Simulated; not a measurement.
# Li3BrO (Pm-3m): phonons and vibrational spectra, part 2 of 2

Aim: the phonons of Li3BrO (Pm-3m) at a cell relaxed beforehand at this level. After the zone centre comes a 4×4×4 q mesh on a 8×8×8 k mesh.

DFT PBEsol, scalar-relativistic, plane waves, PAW; PAW set soft_1.

So far. Step 2 (Zone-centre response): Before it was imposed, the acoustic sum rule was missed by 2.5e-4 eV/Å² and the charge sum rule by 5.1e-4 e. Small misses are needed for a sound result but don't prove that mesh and cutoff are converged. The lowest optical mode is real, 164 cm⁻¹.

### Step 3. Response at finite wavevector

Stability and thermal properties need the whole zone. Linear response on a 4×4×4 q mesh gives force constants as far as a supercell of that size would, and the tensors from the zone-centre run are typed in so that the long-range dipole term is interpolated apart.

Contents of input.yaml:

```yaml
crystal:
  lattice:
    - [3.9361081291, 0.0, 0.0]
    - [0.0, 3.9361081291, 0.0]
    - [0.0, 0.0, 3.9361081291]
  atoms:
    - { symbol: Li, position: [0.5, 0.0, 0.0] }
    - { symbol: Li, position: [0.0, 0.5, 0.0] }
    - { symbol: Li, position: [0.0, 0.0, 0.5] }
    - { symbol: Br, position: [0.5, 0.5, 0.5] }
    - { symbol: O, position: [0.0, 0.0, 0.0] }
kpoints:
  mp_grid: { grid: [8, 8, 8] }
hamiltonian:
  xc: pbesol
  pseudopotentials: { kind: paw, paw: { folder: soft_1 }, xc_functional: pbe }
scf:
  occupations: { method: fixed }
output:
  eigenvalues: true
phonons:
  method: dfpt
  qmesh: [4, 4, 4]
  temperatures: { t_max: 1000, t_step: 50 }
  qpath:
    path:
      - [[0.0, 0.0, 0.0], [0.0, 0.5, 0.0], [0.5, 0.5, 0.0], [0.0, 0.0, 0.0], [0.5, 0.5, 0.5], [0.0, 0.5, 0.0]]
      - [[0.5, 0.5, 0.5], [0.5, 0.5, 0.0]]
    npoints: 10
  non_analytic_term:
    high_frequency_dielectric_tensor: [[3.696, 0.0, 0.0], [0.0, 3.696, 0.0], [0.0, 0.0, 3.696]]
    born_effective_charges:
      - { species: Li, tensor: [[0.9797, 0.0, 0.0], [0.0, 1.2052, 0.0], [0.0, 0.0, 1.2052]] }
      - { species: Li, tensor: [[1.2052, 0.0, 0.0], [0.0, 0.9797, 0.0], [0.0, 0.0, 1.2052]] }
      - { species: Li, tensor: [[1.2052, 0.0, 0.0], [0.0, 1.2052, 0.0], [0.0, 0.0, 0.9797]] }
      - { species: Br, tensor: [[-1.2117, 0.0, 0.0], [0.0, -1.2117, 0.0], [0.0, 0.0, -1.2117]] }
      - { species: O, tensor: [[-2.1784, 0.0, 0.0], [0.0, -2.1784, 0.0], [0.0, 0.0, -2.1784]] }
    source: "zone-centre run at this cell"
```

Launch:

```sh
$ dft run input.yaml --threads 4 --pin off --max-ram 10240MiB --backend cpu --events-out ev --progress --plain --runs-dir out
```

Numbers of over 12 decimals in the logs are rounded to 6 here.

Log:

```text
[...]
Crystal: 5 atoms, lattice volume = 60.982 Å³
Basis set: ecut = 420 eV, 1213 PW (Γ), exchange–correlation on 54×54×54 points (8 copies of the dense FFT grid, shifted against one another)
Bands: 16, of which v1, the nominal top of the filled ones, is band 11 counted from 1 (10 counted from 0)
Symmetry: 48 space group operations
k-points: 35 of 512
[...]
SCF iter   1: F=—  HF=-3913.529249 eV  |F-HF|=—  |Δ(HF+E_count)|=         —  Δρ=5.45e-2  dr2=3.66e0  ethr=3.10e-3  ⟨swp⟩=4.0  Hψ=2349  notcnv=0  defer=85
[...]
SCF iter  10: F=-3912.389531 eV  HF=-3912.389531 eV  |F-HF|=4.55e-13  |Δ(HF+E_count)|=  1.27e-11  Δρ=1.34e-8  dr2=7.23e-14  ethr=1.00e-12  ⟨swp⟩=11.1  Hψ=3141  notcnv=0
SCF 1 converged in 10 iterations: F = -3912.389531 eV  dr2 = 7.23e-14
[...]
NSCF: frozen V_eff on 35 k-points
[...]
DFPT response loops at q = (0, 0, 0) (fractional): preconditioner auto → none (the input reference at scf.mixing.eps_inf says where Resta's filter doesn't serve); β = 0.50; Broyden in place of MSR1
[...]
SCF converged after 10 iterations
Free energy (F): -3912.389531 eV
[...]
Internal energy: -3912.389531 eV  (E = F + TS)
E sigma→0 (E₀):  -3912.389531 eV
Fermi energy:    3.843384 eV
[...]
--- Band table (eV; the first three rows and the last of 35) ---
  k-point 0: bands = [... 7 lower, 0.8212, 3.4263, 3.4263, 3.4263, 8.3767, 9.9302, 9.9302, 15.4563, ... 1 higher]
  k-point 1: bands = [... 7 lower, 0.9048, 3.2493, 3.3465, 3.3465, 8.6716, 9.8517, 10.3877, 14.0171, ... 1 higher]
  k-point 2: bands = [... 7 lower, 1.1403, 2.9550, 3.1152, 3.1152, 9.2224, 9.6746, 11.7209, 12.9142, ... 1 higher]
  k-point 34: bands = [... 7 lower, 0.0651, 2.9081, 2.9081, 2.9081, 11.8942, 11.8942, 11.8942, 13.2374, ... 1 higher]
--- Phonons (Γ-DFPT): 4 representative perturbations + reference (Σ response iterations 13) ---
  ASR residual: 1.480e-4 → 0.000e0 eV/Å²; symmetrization residual: 6.207e-7 eV/Å²
  ASR residual per site (eV/Å²): 1.48e-4 1.48e-4 1.48e-4 1.21e-5 1.32e-4
[...]
--- Phonons (arbitrary-q DFPT): 10 irreducible q on the 4×4×4 mesh ---
  q = [0.0000, 0.0000, 0.0000] (star 1, of the zone-centre solve; hermiticity 1.97e-7, symmetrization 2.48e-13): -0.00 -0.00 0.00 163.66 163.66 163.66 259.89 259.89 259.89 360.91 360.91 360.91 469.87 469.87 469.87
  q = [0.0000, 0.0000, 0.2500] (star 6, 9 solved perturbations in 1560 linear systems a pass and spin channel, the states on 200 of 512 k-point pairs; hermiticity 8.51e-8, symmetrization 1.45e-13): 71.29 71.29 93.59 171.83 171.83 230.53 268.87 268.87 273.40 359.59 359.59 447.24 467.69 467.69 566.23
[...]
q = [0.0000, 0.2500, -0.5000] (star 12, 15 solved perturbations on 200 of 512 k-point pairs; hermiticity 1.85e-7, symmetrization 1.44e-13): 95.58 96.57 108.24 205.93 211.95 223.80 269.80 285.86 337.23 348.37 358.61 405.55 463.64 511.57 518.39
[...]
sum rule: each row above includes the acoustic sum rule's correction from the zone centre's row sums; it moved no ω² by more than (2.41 cm⁻¹)²
  mesh force constants: q→R imaginary residual 1.34e-18; ASR residual 1.480e-4 → 0.000e0 eV/Å²; symmetrization residual 2.220e-15 eV/Å²
  interpolated dispersion: 63 rows × 15 modes
  density of states and harmonic sums: on the 16×16×16 q-mesh, interpolated from the force constants of a 4×4×4 supercell (with the dipole–dipole term of supplied tensors)
  largest difference from the sums on the solved wave vectors: F 1.21e-2 eV, S 1.61e-5 and C_V 3.93e-6 eV/K
  zero-point energy: 0.272163 eV/cell   skipped modes (ω ≤ 0): 3   left out of the sums: 4.88e-5 of the cell's modes: C_V's classical limit lies that fraction below 3 k_B per atom; for a crystal, a wire or a layer, F and S can be off by more, and a phonons.interpolated_qmesh denser along its periods is the remedy for the sampling
```

It took 5.7 min on 4 threads of Arm Neoverse V1, shared host; peak memory 1.3 GiB; 22 min of CPU time.

Numbers from this step:

```
sum-rule residual before enforcement                       : 1.48e-4 eV/Å²
lowest frequency on the path                               : 0 cm⁻¹
highest frequency on the path or at a solved wavevector    : 580.2 cm⁻¹
mean frequency                                             : 292.7 cm⁻¹
Debye temperature (second moment)                          : 602 K
logarithmic mean frequency                                 : 253.1 cm⁻¹
lowest mode on the q mesh (acoustic modes at Γ apart)      : 71.29 cm⁻¹
zero-point energy per atom                                 : 54.43 meV
heat capacity at 300 K                                     : 20.76 J/(mol atoms K)
vibrational entropy at 300 K                               : 22.39 J/(mol atoms K)
edges of the widest gap between branches, on path and mesh : 122, 163.7 cm⁻¹
```

Frequencies (cm⁻¹) solved at each irreducible wavevector; negative means imaginary. Frequencies by wavevector, by row:

```
q in reciprocal lattice units  star  mode 1  mode 2  mode 3  mode 4  mode 13  mode 14  mode 15
                        0 0 0     1       0       0       0   163.7    469.9    469.9    469.9
                     0 0 0.25     6    71.3    71.3    93.6   171.8    467.7    467.7    566.2
                     0 0 -0.5     3      97      97     122   181.3    465.6    465.6      546
                  0 0.25 0.25    12    73.9    86.1   110.5   190.1    465.6    476.4    549.7
                  0 0.25 -0.5    12    95.6    96.6   108.2   205.9    463.6    511.6    518.4
                  0 -0.5 -0.5     3      94    97.2    97.2   171.3    461.9    484.8      545
               0.25 0.25 0.25     8      93      93   105.9     194    428.4    472.2    549.9
               0.25 0.25 -0.5    12    95.2   107.3     108   197.7    428.5    462.2    554.6
               0.25 -0.5 -0.5     6   106.9     108     108   167.8    414.9    420.1    572.1
               -0.5 -0.5 -0.5     1     117     117     117   164.1    374.7    374.7    579.8
```

Interpolated from a 4×4×4 q mesh, with the LO-TO term (at Γ the limit along the path; where Γ stands inside the path, tables give the limit on arrival). The phonon branches at the labelled points (cm⁻¹):

```
    point  branch 1  branch 2  branch 3  branch 4  branch 12  branch 13  branch 14  branch 15
        Γ         0         0         0       164        441        470        470        580
        X        97        97       122       181        457        466        466        546
        M        94        97        97       171        377        462        485        545
        Γ         0         0         0       164        441        470        470        580
        R       117       117       117       164        375        375        375        580
        X        97        97       122       181        457        466        466        546
jump to R       117       117       117       164        375        375        375        580
        M        94        97        97       171        377        462        485        545
```

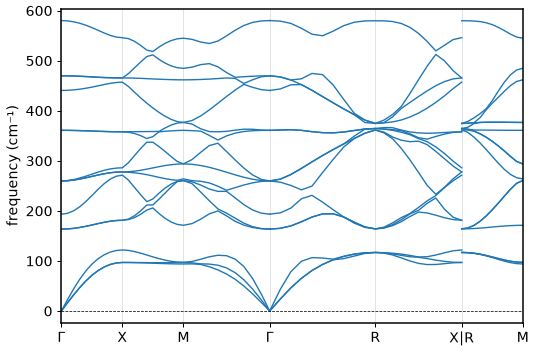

Phonon branches along the path.

The phonon density of states has structure finer than the step of the table below, so its rows give means over 25 cm⁻¹, whole bins alone (the curve runs from 2.5 to 582 cm⁻¹). Peaks (cm⁻¹: height): 92.5: 0.0986, 107.5: 0.122, 192.5: 0.0671, 357.5: 0.207, 462.5: 0.0561, 542.5: 0.0284.

Tetrahedra on a 16×16×16 mesh, mean over bins of 5 cm-1. Interpolated from a 4×4×4 q mesh. Phonon density of states against wavenumber; means over each step:

```
wavenumber (cm⁻¹)  phonon density of states (1/cm⁻¹/cell)
               25                                  7.5e-4
               50                                 0.00402
               75                                  0.0180
              100                                  0.0880
              125                                 0.00921
              150                                  8.8e-5
              175                                  0.0297
              200                                  0.0508
              225                                  0.0304
              250                                  0.0313
              275                                  0.0252
              300                                  0.0279
              325                                  0.0328
              350                                  0.0799
              375                                  0.0183
              400                                  0.0186
              425                                  0.0223
              450                                  0.0335
              475                                  0.0276
              500                                  0.0116
              525                                 0.00831
              550                                  0.0231
```

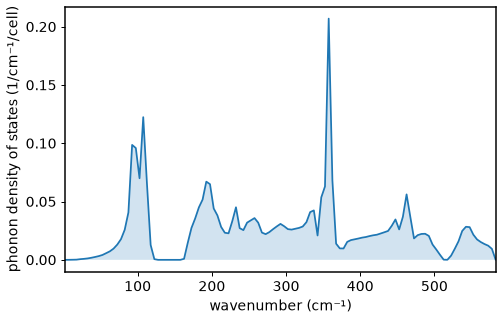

Phonon density of states, plotted against wavenumber.

The partial phonon density of states has structure finer than the step of the table below, so its rows give means over 25 cm⁻¹, whole bins alone (the curve runs from -10 to 607 cm⁻¹). Peaks (cm⁻¹: height): Br 106.4: 0.0905; Li 195.7: 0.0497, 234.5: 0.0309, 358.7: 0.0791, 463.5: 0.0361, 545.0: 0.0207; O 358.7: 0.0488.

Phonopy on the run's constants, 15x15x15 mesh, Gaussian sigma 4.4 cm-1. Interpolated from a 4×4×4 q mesh. Table of partial phonon density of states by wavenumber; means over each step; values in 1/cm⁻¹/cell:

```
wavenumber (cm⁻¹)       Br       Li        O
               25   6.0e-4   1.4e-4   1.0e-4
               50  0.00326   5.3e-4   4.2e-4
               75   0.0178  0.00113   1.0e-3
              100   0.0795   9.8e-4  0.00131
              125   0.0130   8.8e-5   1.3e-4
              150   1.2e-4   5.6e-4   1.0e-4
              175  0.00221   0.0236  0.00447
              200  0.00178   0.0393  0.00759
              225   5.4e-4   0.0246  0.00548
              250   2.6e-4   0.0250  0.00638
              275   1.1e-4   0.0211  0.00474
              300   7.6e-5   0.0224  0.00486
              325   5.7e-5   0.0225  0.00908
              350   2.8e-4   0.0465   0.0285
              375   1.7e-4   0.0125   0.0121
              400   5.6e-5   0.0116  0.00674
              425   2.4e-5   0.0167  0.00556
              450   2.2e-5   0.0265  0.00651
              475   3.0e-5   0.0228  0.00468
              500   2.0e-5  0.00956  0.00211
              525   2.2e-5  0.00735  0.00188
              550   4.8e-5   0.0174  0.00461
              575   1.4e-5  0.00724  0.00175
```

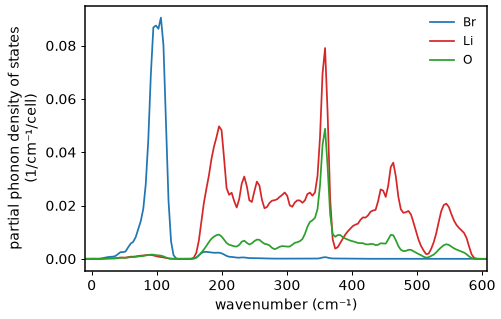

Partial phonon density of states, plotted against wavenumber.

Harmonic thermodynamic functions per atom, from the density of states. Interpolated from a 4×4×4 q mesh. Thermodynamic functions, by row:

```
T (K)  F_vib (meV/atom)  S (J/mol-atom/K)  C_V (J/mol-atom/K)
    0             54.43                 0                   0
   50             54.23             1.461               3.358
  100             52.46             5.541               9.056
  200             41.95             14.65               17.18
  300             22.61             22.39               20.76
  400             -3.94             28.62                22.4
  500            -36.32             33.72               23.26
  600            -73.55             38.01               23.75
  700            -114.9             41.69               24.05
  800            -159.8             44.92               24.25
  900            -207.9             47.78                24.4
 1000            -258.8             50.36                24.5
```

Harmonic mean-square displacement, third of the trace. Interpolated from a 4×4×4 q mesh. Mean square displacements, by row:

```
T (K)  Li1 U_eq (Å²)  Li2 U_eq (Å²)  Li3 U_eq (Å²)  Br4 U_eq (Å²)  O5 U_eq (Å²)
    0        0.00825        0.00825        0.00825        0.00219       0.00352
  100        0.00915        0.00915        0.00915        0.00389       0.00412
  300        0.01618        0.01618        0.01618        0.01036       0.00755
  600        0.02961        0.02961        0.02961        0.02048       0.01391
```

Symmetry leaves 10 wavevectors to solve. The lowest mode among them, the acoustic zeros apart, lies at q = (0, 0, 0.25) and is real, 71.3 cm⁻¹.

### Step 4. Isotope substitution, element Br, natural mass 79.904 amu

An isotope changes the mass and not the force constants, so no new electronic calculation is needed; the shifts show which modes move this element.

The same force constants with the mass of Br changed from 79.904 to 80.916 u (phonopy, no LO-TO term). Both lists are sorted by frequency; levels can cross, so a row need not hold one and the same mode. Modes under 3 cm⁻¹ are left out. Isotope shifts, by row, the first 40 of 57 rows:

```
       q  rank  natural mass (cm⁻¹)  changed mass (cm⁻¹)
   0 0 0     4                163.7                163.3
   0 0 0     5                163.7                163.3
   0 0 0     6                163.7                163.3
   0 0 0     7                259.9                259.9
   0 0 0     8                259.9                259.9
   0 0 0     9                259.9                259.9
   0 0 0    10                360.9                360.9
   0 0 0    11                360.9                360.9
   0 0 0    12                360.9                360.9
   0 0 0    13                469.9                469.9
   0 0 0    14                469.9                469.9
   0 0 0    15                469.9                469.9
0 0 0.25     1                71.29                70.91
0 0 0.25     2                71.29                70.91
0 0 0.25     3                93.59                93.07
0 0 0.25     4                171.8                171.7
0 0 0.25     5                171.8                171.7
0 0 0.25     6                230.5                230.4
0 0 0.25     7                268.9                268.9
0 0 0.25     8                268.9                268.9
0 0 0.25     9                273.4                273.4
0 0 0.25    10                359.6                359.6
0 0 0.25    11                359.6                359.6
0 0 0.25    12                447.2                447.2
0 0 0.25    13                467.7                467.7
0 0 0.25    14                467.7                467.7
0 0 0.25    15                566.2                566.2
0 0 -0.5     1                96.97                96.36
0 0 -0.5     2                96.97                96.36
0 0 -0.5     3                  122                121.2
0 0 -0.5     4                181.3                181.3
0 0 -0.5     5                181.3                181.3
0 0 -0.5     6                271.4                271.4
0 0 -0.5     7                277.9                277.9
0 0 -0.5     8                277.9                277.9
0 0 -0.5     9                286.1                286.1
0 0 -0.5    10                  358                  358
0 0 -0.5    11                  358                  358
0 0 -0.5    12                457.2                457.2
0 0 -0.5    13                465.6                465.6
```

A mode of this element alone would shift by -0.63 %. The highest zone-centre frequency without the field goes from 469.9 to 469.9 cm⁻¹ (+0.0 %). The product of the frequency ratios over all optical modes at Γ is 0.994; the product rule, (m/m′)^(3k/2) (M′/M)^(3/2) with k = 1 such atoms and M the mass of the cell, gives 0.994.

### Step 5. Another isotope, element Li, natural mass 6.94 amu

The same for Li, from 6.94 to 6.02 u.

A mode of this element alone would shift by +7.41 %. The highest zone-centre frequency without the field goes from 469.9 to 499.5 cm⁻¹ (+6.3 %). The product of the frequency ratios over all optical modes at Γ is 1.836; the product rule, (m/m′)^(3k/2) (M′/M)^(3/2) with k = 3 such atoms and M the mass of the cell, gives 1.836.

### Step 6. Another isotope, element O, natural mass 15.999 amu

The same for O, from 16.00 to 18.00 u.

A mode of this element alone would shift by -5.72 %. The highest zone-centre frequency without the field goes from 469.9 to 465.8 cm⁻¹ (-0.9 %). The product of the frequency ratios over all optical modes at Γ is 0.860; the product rule, (m/m′)^(3k/2) (M′/M)^(3/2) with k = 1 such atoms and M the mass of the cell, gives 0.860.

### Step 7. Outcome

* space group (within 0.01 Å): Pm-3m
* volume per atom: 12.2 Å³
* gap on the k-mesh: 4.32 eV
* highest optical mode at the zone centre (no LO-TO term): 470 cm⁻¹
* top of the zone-centre spectrum with the field: 580 cm⁻¹
* lowest optical zone-centre mode: 164 cm⁻¹
* mean high-frequency dielectric constant: 3.70
* mean static dielectric constant: 11.7
* largest Born charge (third of the trace): -2.18 e
* lowest mode on the q mesh (acoustic modes at Γ apart): 71.3 cm⁻¹
* highest frequency on the path or at a solved wavevector: 580 cm⁻¹
* zero-point energy per atom: 54.4 meV
* heat capacity at 300 K: 20.8 J/(mol atoms K)
* vibrational entropy at 300 K: 22.4 J/(mol atoms K)
* Debye temperature (second moment): 602 K
* imaginary modes on the 4×4×4 q mesh: none

In words: The structure is a minimum as far as tested: no mode is imaginary at the 10 irreducible wavevectors of the 4×4×4 mesh, and the softest away from the acoustic zeros lies at 71 cm⁻¹. Without the field, the optical modes at Γ span 164 to 470 cm⁻¹. The highest mode in this list at Γ, 469.9 cm⁻¹, is mostly motion of Li (83 % of the kinetic energy). With the macroscopic field of the longitudinal modes the top of the zone-centre spectrum lies at 580 cm⁻¹, against 470 cm⁻¹ without it. Lattice motion raises the mean dielectric constant from 3.696 to 11.73. The strongest infrared line is at 361 cm⁻¹. No mode is Raman active to first order. On the path and the mesh, the widest gap between branches runs from 122 to 164 cm⁻¹. The PAW files were made for PBE and serve the other functionals too. These are harmonic frequencies at zero temperature: anharmonic shifts, linewidths and thermal expansion are left out.

[Logs are printed without paths, hosts, clocks, repeated set-up lines and the standing remarks that a program may print on its own settings, such as how far it seeks lower states.]

[Hosts, paths, dates, database ids (printed as entryN), source tags and the programs' standing remarks are cut or masked in the printed files.]
